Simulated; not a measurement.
Run report: SiH2S2BrCl, molecular dynamics

System: SiH2S2BrCl, SMILES S[Si](S)(Cl)Br.
Method: RKS BLYP/def2-SVP.

The geometry comes from this level: PBE0-D4/def2-TZVP. Figures and captions count atoms from 1; the log counts them from 0 in places.

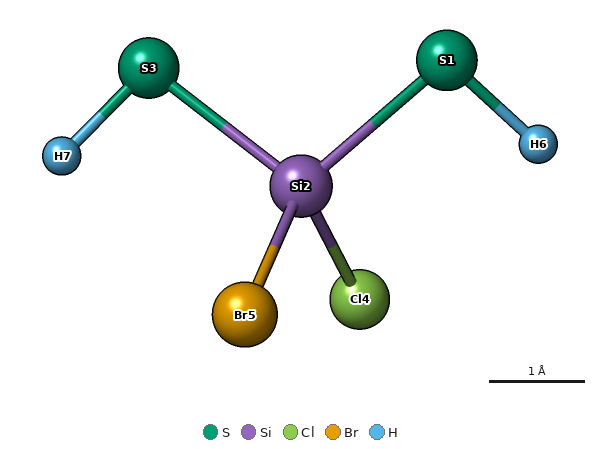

*The structure as given in the input (ball-and-stick view, seen at a tilt; atoms are numbered from 1 in the order of the input).*

Key numbers

| quantity | value |
| --- | --- |
| outcome | finished |
| mean temperature over the second half | 433 K |
| trajectory | 20 steps, 40 fs |
| ensemble | nvt_nose_hoover |
| temperature in the input | 700 K |
| time step | 2 fs |
| potential energy (last step) | −112132.1100 eV |
| SCF solution under orbital rotations (last step) | stable |
| largest force (length of the vector) (last step) | 1.594 eV/Å |
| dipole moment (last step) | 0.81 D |
| hardware | 4 threads of Arm Neoverse N1, 23 GiB of memory available, shared host |
| wall time | 39 s (CPU time 2.4 min) |
| peak memory | 0.46 GiB |

So short a trajectory is not equilibrated. The temperature stays far from the 700 K of the thermostat over the second half: the run isn't equilibrated.

Input file
```yaml
crystal:
  periodic: [false, false, false]
  atoms:
    - {symbol: S, position_ang: [-1.334722, 0.718754, 1.352560]}
    - {symbol: Si, position_ang: [-0.000542, 0.003150, -0.119826]}
    - {symbol: S, position_ang: [1.234804, -1.363564, 0.912596]}
    - {symbol: Cl, position_ang: [-1.056986, -0.848090, -1.651487]}
    - {symbol: Br, position_ang: [1.237734, 1.588439, -1.045077]}
    - {symbol: H, position_ang: [-2.277005, 1.050948, 0.452772]}
    - {symbol: H, position_ang: [2.257714, -1.217638, 0.052759]}
basis:
  gaussian: {orbitals: def2-SVP}
hamiltonian: {xc: {name: BLYP}}
md: {timestep: 2 fs, n_steps: 20, ensemble: nvt_nose_hoover, temperature: 700, initial_velocities: maxwell_boltzmann, seed: 762}
```

Command:
```bash
dft run in.yaml --threads 4 --pin off --events-out ev --progress --plain --max-ram 10444MiB
```

Log
```
Functional definition: BLYP
  name "BLYP"
  cite "Becke, Phys. Rev. A 38, 3098 (1988) doi:10.1103/PhysRevA.38.3098"
  cite "Lee, Yang & Parr, Phys. Rev. B 37, 785 (1988) doi:10.1103/PhysRevB.37.785"
  parameter beta = 0.0042
  parameter a = 0.04918
  parameter b = 0.132
  parameter c = 0.2533
  parameter d = 0.349
  exchange = b88_x(beta = beta)
  correlation = lyp_c(a = a, b = b, c = c, d = d)
1262 factors; their error is unknown
mean field evaluation 1: about -112131.3677 eV, gradient 2.1e1 eV
mean field evaluation 2: about -112130.8413 eV, gradient 2.5e1 eV
mean field evaluation 4: about -112132.5393 eV, gradient 1.2e0 eV
mean field evaluation 8: about -112132.5431 eV, gradient 1.4e-2 eV
mean field evaluation 16: about -112132.4165 eV, gradient 2.3e-5 eV
mean field -112132.41652820 eV, -4120.7903013294 hartree, gradient 2.3e-5 eV, S^2 0.000000; 0 other end points of the search recorded, 0 dependent functions left out
the calculation of the forces begins
reference -112132.41686505 eV, -4120.7903137086 hartree; 50, 50 occupied and 64, 64 virtual orbitals, 1262 factors
md step     0: t =     0.00 fs  T =   700.0 K  F+E_penalty+E_count = -112132.41652820 eV  E_kin = 0.452410 eV  conserved = -112131.96411820 eV  (26 SCF iters)
these checks for a lower state are left out or cut short: starts, cluster_reference, orbital_swaps, neighbouring_geometries, increment
1262 factors; their error is unknown
mean field -112132.40008824 eV, -4120.7896971722 hartree, gradient 5.5e-5 eV, S^2 0.000000; 0 other end points of the search recorded, 0 dependent functions left out
[... from here on the field's lines of each further geometry are left out, up to the last ...]
md step     1: t =     2.00 fs  T =   687.0 K  F+E_penalty+E_count = -112132.40008824 eV  E_kin = 0.444009 eV  conserved = -112131.95607974 eV  (26 SCF iters)
md step     2: t =     4.00 fs  T =   619.7 K  F+E_penalty+E_count = -112132.34655201 eV  E_kin = 0.400515 eV  conserved = -112131.94604742 eV  (26 SCF iters)
md step     3: t =     6.00 fs  T =   686.1 K  F+E_penalty+E_count = -112132.39834839 eV  E_kin = 0.443397 eV  conserved = -112131.95500334 eV  (25 SCF iters)
md step     4: t =     8.00 fs  T =   714.7 K  F+E_penalty+E_count = -112132.42655045 eV  E_kin = 0.461914 eV  conserved = -112131.96474276 eV  (27 SCF iters)
md step     5: t =    10.00 fs  T =   618.1 K  F+E_penalty+E_count = -112132.34082005 eV  E_kin = 0.399480 eV  conserved = -112131.94149775 eV  (24 SCF iters)
md step     6: t =    12.00 fs  T =   677.2 K  F+E_penalty+E_count = -112132.39739286 eV  E_kin = 0.437666 eV  conserved = -112131.95996434 eV  (25 SCF iters)
md step     7: t =    14.00 fs  T =   691.4 K  F+E_penalty+E_count = -112132.40634230 eV  E_kin = 0.446870 eV  conserved = -112131.95980950 eV  (27 SCF iters)
md step     8: t =    16.00 fs  T =   596.9 K  F+E_penalty+E_count = -112132.33213721 eV  E_kin = 0.385778 eV  conserved = -112131.94679974 eV  (26 SCF iters)
md step     9: t =    18.00 fs  T =   620.8 K  F+E_penalty+E_count = -112132.35207876 eV  E_kin = 0.401204 eV  conserved = -112131.95145442 eV  (25 SCF iters)
md step    10: t =    20.00 fs  T =   669.7 K  F+E_penalty+E_count = -112132.39745232 eV  E_kin = 0.432796 eV  conserved = -112131.96542037 eV  (26 SCF iters)
md step    11: t =    22.00 fs  T =   558.8 K  F+E_penalty+E_count = -112132.30703316 eV  E_kin = 0.361152 eV  conserved = -112131.94684332 eV  (27 SCF iters)
md step    12: t =    24.00 fs  T =   547.8 K  F+E_penalty+E_count = -112132.30696570 eV  E_kin = 0.354024 eV  conserved = -112131.95413605 eV  (25 SCF iters)
md step    13: t =    26.00 fs  T =   563.6 K  F+E_penalty+E_count = -112132.32595868 eV  E_kin = 0.364269 eV  conserved = -112131.96318006 eV  (26 SCF iters)
md step    14: t =    28.00 fs  T =   432.0 K  F+E_penalty+E_count = -112132.22597225 eV  E_kin = 0.279179 eV  conserved = -112131.94860403 eV  (26 SCF iters)
md step    15: t =    30.00 fs  T =   384.1 K  F+E_penalty+E_count = -112132.19442302 eV  E_kin = 0.248270 eV  conserved = -112131.94830766 eV  (26 SCF iters)
md step    16: t =    32.00 fs  T =   425.1 K  F+E_penalty+E_count = -112132.23516695 eV  E_kin = 0.274755 eV  conserved = -112131.96300220 eV  (26 SCF iters)
md step    17: t =    34.00 fs  T =   325.7 K  F+E_penalty+E_count = -112132.16087645 eV  E_kin = 0.210532 eV  conserved = -112131.95341991 eV  (27 SCF iters)
md step    18: t =    36.00 fs  T =   269.6 K  F+E_penalty+E_count = -112132.11688618 eV  E_kin = 0.174266 eV  conserved = -112131.94616423 eV  (26 SCF iters)
md step    19: t =    38.00 fs  T =   334.3 K  F+E_penalty+E_count = -112132.17665600 eV  E_kin = 0.216053 eV  conserved = -112131.96472337 eV  (26 SCF iters)
the calculation of the forces begins
reference -112132.10997974 eV, -4120.7790358814 hartree; 50, 50 occupied and 64, 64 virtual orbitals, 1262 factors
1262 factors; their error is unknown
mean field evaluation 128: about -112132.1096 eV, gradient 8.1e-2 eV
mean field -112132.10963592 eV, -4120.7790232462 hartree, gradient 5.2e-5 eV, S^2 0.000000; 1 other end points of the search recorded, 0 dependent functions left out
the calculation of the forces begins
reference -112132.10997974 eV, -4120.7790358814 hartree; 50, 50 occupied and 64, 64 virtual orbitals, 1262 factors
md step    20: t =    40.00 fs  T =   252.4 K  F+E_penalty+E_count = -112132.10963592 eV  E_kin = 0.163116 eV  conserved = -112131.95128304 eV  (27 SCF iters)
```

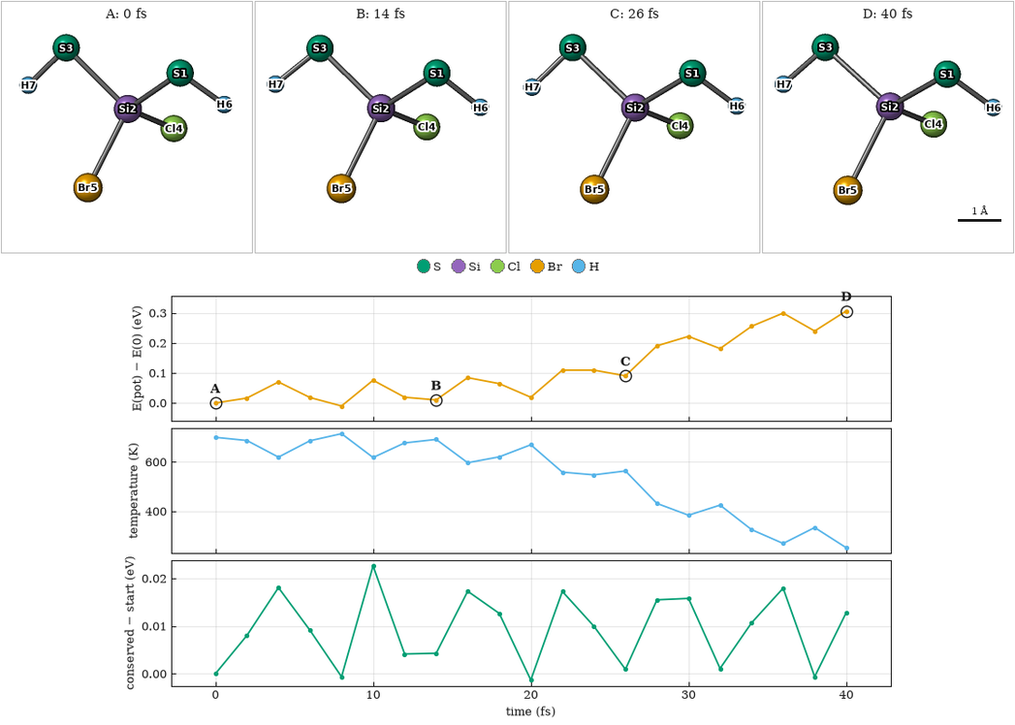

*Frames of the molecular dynamics (ball-and-stick, seen at a tilt) above the curves, on which the letters mark them.*

The trajectory kept here has 21 frames over 40 fs. The temperature starts at 700 K, ranges from 252 to 715 K and averages 433 K over the second half. The potential energy ends 0.307 eV above its first value. The conserved quantity stays within 0.024 eV. After an unweighted best fit of the last frame on the first, the root-mean-square displacement is 0.26 Å, and S3 has moved furthest (0.50 Å).

```
Total energy: -112132.10997974 eV, -4120.7790358814 hartree
Atom 0 at    -1.500117     0.931361     1.408923 Å, force    -0.240619    -0.238162    -1.312136 eV/Å
Atom 1 at    -0.033203     0.035143    -0.018454 Å, force     0.233124    -0.644198    -0.564237 eV/Å
Atom 2 at     1.288325    -1.641321     0.740507 Å, force     0.118890     1.584648    -0.122269 eV/Å
Atom 3 at    -1.003544    -1.030199    -1.598441 Å, force    -0.141033     0.585978     0.394011 eV/Å
Atom 4 at     1.270871     1.678039    -1.061747 Å, force    -0.418520    -0.545341     0.499345 eV/Å
Atom 5 at    -2.470266     1.187466     0.389788 Å, force     0.947365    -0.255060     0.853047 eV/Å
Atom 6 at     2.412962    -0.871454     0.427943 Å, force    -0.499207    -0.487865     0.252239 eV/Å
Dipole moment:    -0.045921     0.131594     0.096428 e Å
```

Trajectory as extended XYZ (Å, eV, eV/Å), 21 frames, from step=0 to step=20
```
7
Properties=species:S:1:pos:R:3:forces:R:3 step=0 time_fs=0.0 energy=-112132.41653 temperature=700.0
S    -1.3347    0.7188    1.3526   -0.1492   0.1472   0.8741
Si   -0.0005    0.0032   -0.1198    0.0931   0.0712   0.0997
S     1.2348   -1.3636    0.9126    0.0776  -0.5642   0.7007
Cl   -1.0570   -0.8481   -1.6515   -0.5244  -0.4314  -0.7369
Br    1.2377    1.5884   -1.0451    0.4778   0.6206  -0.3412
H    -2.2770    1.0509    0.4528   -0.3838   0.1311  -0.3007
H     2.2577   -1.2176    0.0528    0.4088   0.0254  -0.2957
7
Properties=species:S:1:pos:R:3:forces:R:3 step=1 time_fs=2.0 energy=-112132.40009 temperature=687.0
S    -1.3447    0.7312    1.3592   -1.0795   0.4291  -0.3398
Si    0.0017    0.0029   -0.1151    0.0053   0.2114   0.0989
S     1.2329   -1.3753    0.8988    0.8727  -0.5222   0.2300
Cl   -1.0504   -0.8568   -1.6457   -0.5384  -0.4127  -0.7352
Br    1.2385    1.5918   -1.0457    0.4405   0.5814  -0.3064
H    -2.3222    1.0697    0.3925    0.7029  -0.2469   0.7711
H     2.3199   -1.2115    0.0553   -0.4034  -0.0401   0.2813
7
Properties=species:S:1:pos:R:3:forces:R:3 step=2 time_fs=4.0 energy=-112132.34655 temperature=619.7
S    -1.3559    0.7441    1.3654   -1.2485   0.4388  -0.8456
Si    0.0040    0.0030   -0.1102   -0.0808   0.3269   0.1012
S     1.2321   -1.3877    0.8853    1.2854  -0.5040   0.0799
Cl   -1.0444   -0.8660   -1.6408   -0.5412  -0.3791  -0.7088
Br    1.2395    1.5954   -1.0465    0.4001   0.5354  -0.2675
H    -2.3406    1.0789    0.3618    1.0217  -0.3505   1.1288
H     2.3666   -1.2069    0.0686   -0.8366  -0.0674   0.5120
7
Properties=species:S:1:pos:R:3:forces:R:3 step=3 time_fs=6.0 energy=-112132.39835 temperature=686.1
S    -1.3686    0.7576    1.3706   -0.7285   0.2152  -0.6467
Si    0.0062    0.0035   -0.1052   -0.1556   0.4038   0.1143
S     1.2329   -1.4007    0.8719    1.1008  -0.5469   0.3178
Cl   -1.0390   -0.8755   -1.6366   -0.5341  -0.3292  -0.6568
Br    1.2407    1.5993   -1.0474    0.3582   0.4823  -0.2248
H    -2.3198    1.0747    0.3742    0.6364  -0.2145   0.7755
H     2.3813   -1.2048    0.1015   -0.6773  -0.0108   0.3208
7
Properties=species:S:1:pos:R:3:forces:R:3 step=4 time_fs=8.0 energy=-112132.42655 temperature=714.7
S    -1.3822    0.7714    1.3750    0.4901  -0.2296   0.3311
Si    0.0082    0.0046   -0.1000   -0.2179   0.4387   0.1314
S     1.2349   -1.4143    0.8589    0.3463  -0.6651   0.8457
Cl   -1.0342   -0.8855   -1.6331   -0.5163  -0.2653  -0.5820
Br    1.2421    1.6034   -1.0484    0.3157   0.4240  -0.1792
H    -2.2746    1.0624    0.4164   -0.4612   0.1500  -0.3550
H     2.3701   -1.2032    0.1467    0.0434   0.1472  -0.1920
7
Properties=species:S:1:pos:R:3:forces:R:3 step=5 time_fs=10.0 energy=-112132.34082 temperature=618.1
S    -1.3953    0.7848    1.3798    1.5855  -0.6140   1.2625
Si    0.0099    0.0062   -0.0946   -0.2781   0.4394   0.1368
S     1.2374   -1.4287    0.8469   -0.4233  -0.7819   1.2819
Cl   -1.0299   -0.8957   -1.6302   -0.4859  -0.1944  -0.4938
Br    1.2436    1.6078   -1.0495    0.2733   0.3645  -0.1331
H    -2.2471    1.0557    0.4450   -1.4433   0.4618  -1.4196
H     2.3605   -1.1959    0.1846    0.7718   0.3245  -0.6347
7
Properties=species:S:1:pos:R:3:forces:R:3 step=6 time_fs=12.0 energy=-112132.39739 temperature=677.2
S    -1.4064    0.7976    1.3861    0.9785  -0.4470   0.3993
Si    0.0112    0.0085   -0.0891   -0.3462   0.4153   0.1198
S     1.2394   -1.4441    0.8364   -0.2236  -0.6811   1.0980
Cl   -1.0262   -0.9061   -1.6279   -0.4432  -0.1238  -0.4043
Br    1.2453    1.6123   -1.0506    0.2322   0.3084  -0.0902
H    -2.2749    1.0668    0.4192   -0.7274   0.2320  -0.6544
H     2.3805   -1.1762    0.1981    0.5296   0.2961  -0.4681
7
Properties=species:S:1:pos:R:3:forces:R:3 step=7 time_fs=14.0 energy=-112132.40634 temperature=691.4
S    -1.4163    0.8098    1.3929   -0.0925  -0.1430  -0.9516
Si    0.0120    0.0114   -0.0834   -0.4130   0.3629   0.0881
S     1.2410   -1.4603    0.8273    0.6024  -0.3675   0.5658
Cl   -1.0229   -0.9167   -1.6261   -0.3933  -0.0511  -0.3127
Br    1.2471    1.6169   -1.0518    0.1912   0.2546  -0.0492
H    -2.3305    1.0867    0.3684    0.4455  -0.1261   0.6242
H     2.4208   -1.1452    0.1937   -0.3403   0.0701   0.0353
7
Properties=species:S:1:pos:R:3:forces:R:3 step=8 time_fs=16.0 energy=-112132.33214 temperature=596.9
S    -1.4264    0.8218    1.3986   -0.5117  -0.0415  -1.5534
Si    0.0122    0.0147   -0.0775   -0.4633   0.2746   0.0555
S     1.2435   -1.4770    0.8188    1.0898  -0.0596   0.2143
Cl   -1.0201   -0.9273   -1.6245   -0.3419   0.0276  -0.2148
Br    1.2489    1.6217   -1.0531    0.1495   0.1991  -0.0069
H    -2.3690    1.1018    0.3414    0.9535  -0.2735   1.1645
H     2.4480   -1.1115    0.1907   -0.8759  -0.1267   0.3408
7
Properties=species:S:1:pos:R:3:forces:R:3 step=9 time_fs=18.0 energy=-112132.35208 temperature=620.8
S    -1.4370    0.8338    1.4024   -0.2681  -0.1340  -1.3920
Si    0.0118    0.0184   -0.0716   -0.4931   0.1521   0.0278
S     1.2472   -1.4937    0.8106    0.9480   0.1119   0.1714
Cl   -1.0177   -0.9379   -1.6232   -0.2925   0.1121  -0.1122
Br    1.2509    1.6266   -1.0543    0.1075   0.1392   0.0381
H    -2.3711    1.1065    0.3591    0.7830  -0.2189   0.9468
H     2.4417   -1.0826    0.2007   -0.7848  -0.1623   0.3201
7
Properties=species:S:1:pos:R:3:forces:R:3 step=10 time_fs=20.0 energy=-112132.39745 temperature=669.7
S    -1.4480    0.8456    1.4045    0.6794  -0.4228  -0.4310
Si    0.0108    0.0224   -0.0657   -0.5089   0.0072   0.0008
S     1.2521   -1.5103    0.8026    0.2155   0.0812   0.4050
Cl   -1.0155   -0.9484   -1.6221   -0.2467   0.1989  -0.0094
Br    1.2529    1.6315   -1.0555    0.0649   0.0741   0.0865
H    -2.3431    1.1027    0.4130   -0.1030   0.0382  -0.0637
H     2.4054   -1.0599    0.2230   -0.1013   0.0232   0.0119
7
Properties=species:S:1:pos:R:3:forces:R:3 step=11 time_fs=22.0 energy=-112132.30703 temperature=558.8
S    -1.4582    0.8569    1.4061    1.8947  -0.7753   0.8338
Si    0.0090    0.0263   -0.0597   -0.5196  -0.1424  -0.0355
S     1.2572   -1.5268    0.7951   -0.6652  -0.0607   0.6977
Cl   -1.0137   -0.9587   -1.6209   -0.2041   0.2815   0.0859
Br    1.2549    1.6365   -1.0567    0.0213   0.0069   0.1363
H    -2.3191    1.1004    0.4645   -1.2636   0.3642  -1.3637
H     2.3651   -1.0364    0.2458    0.7365   0.3258  -0.3546
7
Properties=species:S:1:pos:R:3:forces:R:3 step=12 time_fs=24.0 energy=-112132.30697 temperature=547.8
S    -1.4661    0.8673    1.4087    1.6349  -0.7021   0.5165
Si    0.0065    0.0300   -0.0538   -0.5239  -0.2819  -0.0882
S     1.2616   -1.5433    0.7884   -0.7276   0.1085   0.5936
Cl   -1.0120   -0.9687   -1.6196   -0.1647   0.3528   0.1649
Br    1.2569    1.6415   -1.0578   -0.0226  -0.0560   0.1821
H    -2.3435    1.1121    0.4637   -0.9574   0.2719  -1.0575
H     2.3531   -1.0003    0.2549    0.7613   0.3067  -0.3114
7
Properties=species:S:1:pos:R:3:forces:R:3 step=13 time_fs=26.0 energy=-112132.32596 temperature=563.6
S    -1.4720    0.8768    1.4119    0.3982  -0.3595  -0.8000
Si    0.0033    0.0334   -0.0480   -0.5079  -0.4062  -0.1537
S     1.2650   -1.5598    0.7825   -0.0173   0.6773   0.1423
Cl   -1.0106   -0.9782   -1.6182   -0.1311   0.4130   0.2287
Br    1.2589    1.6465   -1.0588   -0.0677  -0.1132   0.2231
H    -2.4046    1.1342    0.4225    0.3149  -0.0835   0.2652
H     2.3702   -0.9525    0.2522    0.0111  -0.1279   0.0944
7
Properties=species:S:1:pos:R:3:forces:R:3 step=14 time_fs=28.0 energy=-112132.22597 temperature=432.0
S    -1.4775    0.8859    1.4142   -0.2919  -0.1735  -1.5039
Si   -0.0006    0.0362   -0.0424   -0.4641  -0.5143  -0.2231
S     1.2685   -1.5754    0.7767    0.5126   1.1897  -0.1897
Cl   -1.0093   -0.9874   -1.6165   -0.1064   0.4663   0.2836
Br    1.2609    1.6514   -1.0597   -0.1155  -0.1713   0.2641
H    -2.4536    1.1531    0.3914    1.0300  -0.2801   0.9786
H     2.3877   -0.9096    0.2530   -0.5646  -0.5167   0.3905
7
Properties=species:S:1:pos:R:3:forces:R:3 step=15 time_fs=30.0 energy=-112132.19442 temperature=384.1
S    -1.4833    0.8948    1.4146   -0.2736  -0.1834  -1.4583
Si   -0.0051    0.0383   -0.0372   -0.3956  -0.6035  -0.2912
S     1.2725   -1.5897    0.7706    0.4893   1.3816  -0.2422
Cl   -1.0081   -0.9960   -1.6145   -0.0921   0.5139   0.3309
Br    1.2629    1.6562   -1.0605   -0.1658  -0.2353   0.3085
H    -2.4632    1.1613    0.3978    1.0266  -0.2800   0.9400
H     2.3836   -0.8864    0.2689   -0.5887  -0.5933   0.4122
7
Properties=species:S:1:pos:R:3:forces:R:3 step=16 time_fs=32.0 energy=-112132.23517 temperature=425.1
S    -1.4895    0.9035    1.4133    0.4681  -0.3897  -0.6682
Si   -0.0102    0.0396   -0.0323   -0.3072  -0.6694  -0.3569
S     1.2772   -1.6022    0.7643   -0.0904   1.1876  -0.0420
Cl   -1.0069   -1.0041   -1.6122   -0.0879   0.5549   0.3703
Br    1.2647    1.6609   -1.0611   -0.2184  -0.3058   0.3566
H    -2.4335    1.1587    0.4402    0.2917  -0.0835   0.1541
H     2.3570   -0.8860    0.3005   -0.0558  -0.2941   0.1862
7
Properties=species:S:1:pos:R:3:forces:R:3 step=17 time_fs=34.0 energy=-112132.16088 temperature=325.7
S    -1.4951    0.9118    1.4112    1.7437  -0.7389   0.6638
Si   -0.0157    0.0399   -0.0279   -0.1995  -0.7079  -0.4200
S     1.2817   -1.6134    0.7579   -0.9522   0.7430   0.2598
Cl   -1.0059   -1.0116   -1.6094   -0.0921   0.5858   0.3994
Br    1.2665    1.6655   -1.0616   -0.2719  -0.3775   0.4044
H    -2.3926    1.1530    0.4885   -0.9839   0.2559  -1.1743
H     2.3282   -0.8968    0.3393    0.7559   0.2395  -0.1332
7
Properties=species:S:1:pos:R:3:forces:R:3 step=18 time_fs=36.0 energy=-112132.11689 temperature=269.6
S    -1.4985    0.9191    1.4099    1.9226  -0.7926   0.8767
Si   -0.0215    0.0393   -0.0241   -0.0701  -0.7165  -0.4791
S     1.2851   -1.6236    0.7518   -1.2248   0.6341   0.3127
Cl   -1.0050   -1.0184   -1.6062   -0.1024   0.6012   0.4130
Br    1.2681    1.6699   -1.0619   -0.3235  -0.4413   0.4444
H    -2.3894    1.1570    0.4919   -1.1728   0.3035  -1.3753
H     2.3284   -0.8984    0.3730    0.9710   0.4117  -0.1924
7
Properties=species:S:1:pos:R:3:forces:R:3 step=19 time_fs=38.0 energy=-112132.17666 temperature=334.3
S    -1.4997    0.9255    1.4096    0.6646  -0.4658  -0.3887
Si   -0.0274    0.0377   -0.0209    0.0771  -0.6944  -0.5294
S     1.2871   -1.6331    0.7461   -0.5746   1.1141   0.0683
Cl   -1.0042   -1.0246   -1.6025   -0.1184   0.5996   0.4094
Br    1.2696    1.6741   -1.0619   -0.3721  -0.4952   0.4742
H    -2.4310    1.1727    0.4426    0.0656  -0.0252  -0.0891
H     2.3657   -0.8843    0.3994    0.2578  -0.0331   0.0552
7
Properties=species:S:1:pos:R:3:forces:R:3 step=20 time_fs=40.0 energy=-112132.10964 temperature=252.4
S    -1.5001    0.9314    1.4089   -0.2406  -0.2382  -1.3121
Si   -0.0332    0.0351   -0.0185    0.2331  -0.6442  -0.5642
S     1.2883   -1.6413    0.7405    0.1189   1.5846  -0.1223
Cl   -1.0035   -1.0302   -1.5984   -0.1410   0.5860   0.3940
Br    1.2709    1.6780   -1.0617   -0.4185  -0.5453   0.4993
H    -2.4703    1.1875    0.3898    0.9474  -0.2551   0.8530
H     2.4130   -0.8715    0.4279   -0.4992  -0.4879   0.2522
```
